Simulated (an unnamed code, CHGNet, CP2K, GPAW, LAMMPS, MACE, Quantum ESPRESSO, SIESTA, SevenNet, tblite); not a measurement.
**Other levels on glassy 77Na2O-23TiO2 (mol %) (66 atoms)**

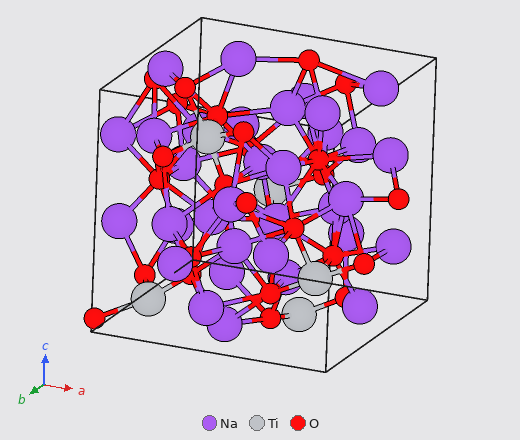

The cell (sodium purple, titanium light grey, oxygen red). Some periodic images of atoms are drawn too.

Density of this cell: 3.07 g/cm³. The cell holds 66 atoms: 34 Na, 5 Ti and 27 O. Cell: a = 9.229 Å, b = 9.229 Å, c = 9.229 Å, α = 90.0°, β = 90.0°, γ = 90.0°. 66 atoms (34 Na, 5 Ti, 27 O) placed at random at 3.15 g/cm³, melted at 4000 K for 10 ps at fixed volume with the Morse and Coulomb pair potential with partial charges (Pedone, Malavasi, Menziani, Cormack and Segre, J. Phys. Chem. B 110, 11780 (2006)). Quenched from 4000 K to 300 K at 10 K/ps and fixed volume, held 10 ps at zero pressure.

Geometry: as built.

The reference, a calculation:

| Property | Result |
| --- | --- |
| method | Kohn-Sham DFT, PBE, SSSP efficiency 1.3.0 pseudopotentials, plane waves (Quantum ESPRESSO 7.5); sssp-pbe-1.3.0-efficiency, cutoffs 60/480 Ry, Γ point |
| r.m.s. force component | 0.6926 eV/Å |
| longest force | 3.616 eV/Å |
| pressure | 7.694 GPa |
| gap (highest filled to lowest empty level) | 2.301 eV |
| time | 3.9 min on 2 MPI ranks of Arm Neoverse V1, shared host |
| CPU time | 7.9 min |

Runs, in no order:
A. QE PBE+D3(BJ), sssp-1.3.0-efficiency, 60/480 Ry: Kohn-Sham DFT, PBE+D3(BJ), SSSP efficiency 1.3.0 pseudopotentials, plane waves
B. SIESTA PBE, SZ, shift 0.01 Ry, mesh 500 Ry: Kohn-Sham DFT, PBE, PseudoDojo 0.4.1 norm-conserving pseudopotentials (converted to PSML), numerical atomic orbitals (SZ), diagonalisation
C. SevenNet l3i5 potential: machine-learned interatomic potential SevenNet l3i5, trained on PBE(+U) plane-wave data
D. CP2K PBE, DZVP-MOLOPT-SR, 1200/60 Ry, OT DIIS: Kohn-Sham DFT, PBE, GTH-PBE pseudopotentials, Gaussian and plane waves, DZVP-MOLOPT-SR-GTH, orbital transformation
E. QE PBE, gbrv-1.5, 40/200 Ry: Kohn-Sham DFT, PBE, GBRV 1.5 ultrasoft pseudopotentials, plane waves

Q: Order them from the smallest to the largest r.m.s. force difference.

A, E, C, D, B.

```tsv
run	Δ force, r.m.s. (meV/Å)	share of r.m.s. force (%)	CPU time
A. QE PBE+D3(BJ), sssp-1.3.0-efficiency, 60/480 Ry	2.48	0.359	7.7 min
E. QE PBE, gbrv-1.5, 40/200 Ry	13.2	1.90	3.6 min
C. SevenNet l3i5 potential	82.4	11.9	-
D. CP2K PBE, DZVP-MOLOPT-SR, 1200/60 Ry, OT DIIS	127	18.3	-
B. SIESTA PBE, SZ, shift 0.01 Ry, mesh 500 Ry	191	27.5	-
```

Machine-learned potentials mimic data converged in k, so the reference's own k-point error enters their differences. The network of bonds at the start is that of the classical potential that made the cell, and needn't be the one that DFT or experiment would give. The electronic-structure runs sample only Γ, in a cell whose shortest periodic width is 9 Å.

[Logs are printed without paths, hosts, clocks, repeated set-up lines and the standing remarks that a program may print on its own settings, such as how far it seeks lower states.]

[Hosts, paths, dates, database ids (printed as entryN), source tags and the programs' standing remarks are cut or masked in the printed files.]
